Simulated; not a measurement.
# Infrared lines of KMgF₃

KMgF₃ (space group Pm3̄m, No. 221); a = 3.908 Å. The modes were computed with LDA by linear response (a plane-wave cutoff of 420 eV and 6 × 6 × 6 k-points), at the computed lattice constants. Each line is drawn with a width of 8 cm⁻¹, chosen for the plot; the lines are those of transverse modes, and the longitudinal ones of polar modes lie higher.

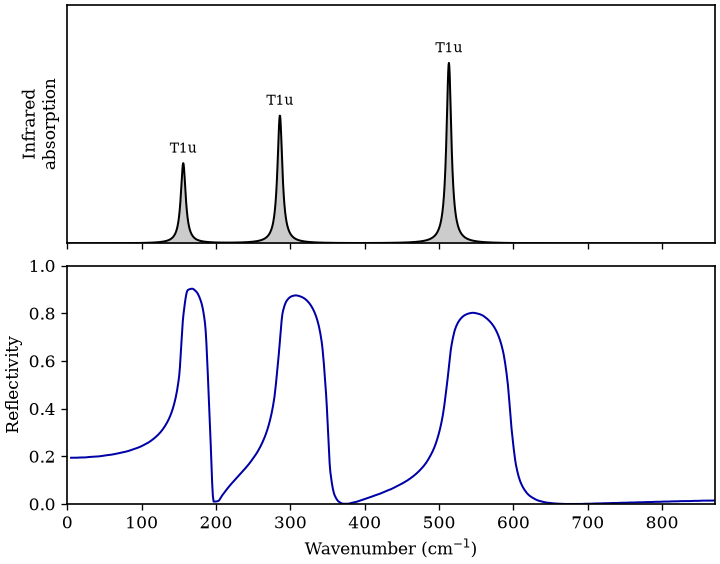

Of the 15 modes at the zone centre three are acoustic. The other 12 lie at four frequencies. The strongest infrared line is the T1u one at 513.2 cm⁻¹. The vibrations raise the dielectric constant from 2.16 (electrons alone) to 6.62. More than 80 % of the light is reflected from about 155 to 185 cm⁻¹, from about 290 to 335 cm⁻¹ and from about 540 to 550 cm⁻¹: reststrahlen bands. The reflectivity treats each mode as an oscillator whose damping is assumed to be 2 % of its frequency.

Measured cost: 36 s on 4 threads of Arm Neoverse N1, shared host (DFPT phonons, LDA, KMgF3, 5 atoms, k-mesh 6×6×6, cutoff 420 eV).
